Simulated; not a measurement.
Consider YRh.

Input file:

```
crystal:
  lattice:
    - [3.491283729, 0.0, 0.0]
    - [0.0, 3.491283729, 0.0]
    - [0.0, 0.0, 3.491283729]
  atoms:
    - { symbol: "Y", position: [0.5, 0.4338951177, 0.5] }
    - { symbol: Rh, position: [0.0, 0.057111722, 0.0] }
basis:
  ecutwfc: 420
kpoints:
  mp_grid: { grid: [14, 14, 14] }
hamiltonian:
  xc: pbe
scf:
  occupations: { method: gaussian, width: 0.15 }
output:
  forces: true
  stress: true
  eigenvalues: true
  write_density: true
  write_potential: true
  elf: true
  volumetric_format: npy
```

Launched as:

```sh
dft run input.yaml --threads 1 --pin off --max-ram 2048MiB --backend cpu --events-out ev --progress --plain --runs-dir out
```

Below, planes, directions and counts refer to the conventional cell (a = 3.49 Å, b = 3.49 Å, c = 3.49 Å, α = 90.00°, β = 90.00°, γ = 90.00°).

Space group P4mm; changed on purpose from its base cell (mode 5 frozen in at -0.227 Å, equal normal strain along x, y and z +0.0167); not relaxed (largest force 1.2 eV/Å); computed without spin polarisation.

All numbers below come from DFT PBE, scalar-relativistic, plane waves, PAW.

### What will maps of the valence pseudo-density and electron localisation function show?

Y–Rh (2.80 Å): ρ at the midpoint is about 0.28 e/Å³; the ELF is about 0.20 at the midpoint: no shared electron pair shows on this line.

### Does the calculation make it a metal, or give it a gap?

It is gapless in this calculation (a metal or semimetal).

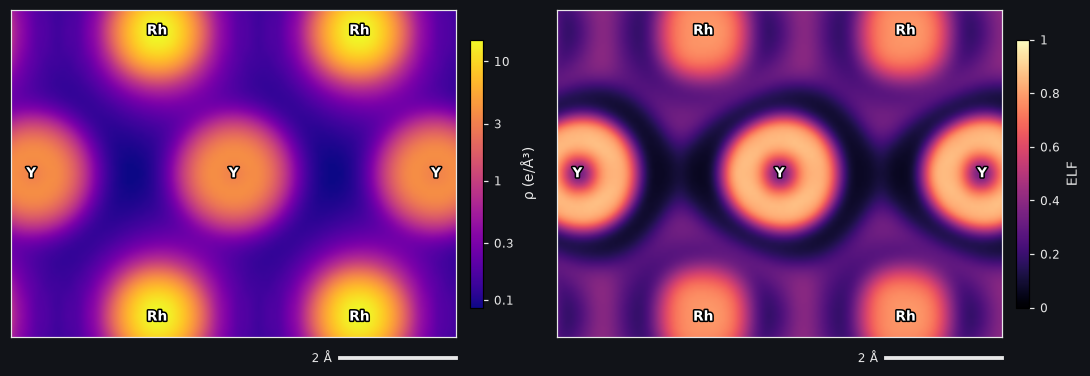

Computed valence pseudo-density and electron localisation function on the (11̄0) plane of the conventional cell, in this order. 

Run time: the PBE single point behind this (2 atoms in its input) took 19 s of wall time on one thread of Arm Neoverse V2. The host was shared, so the time is rough. The program was a development build.
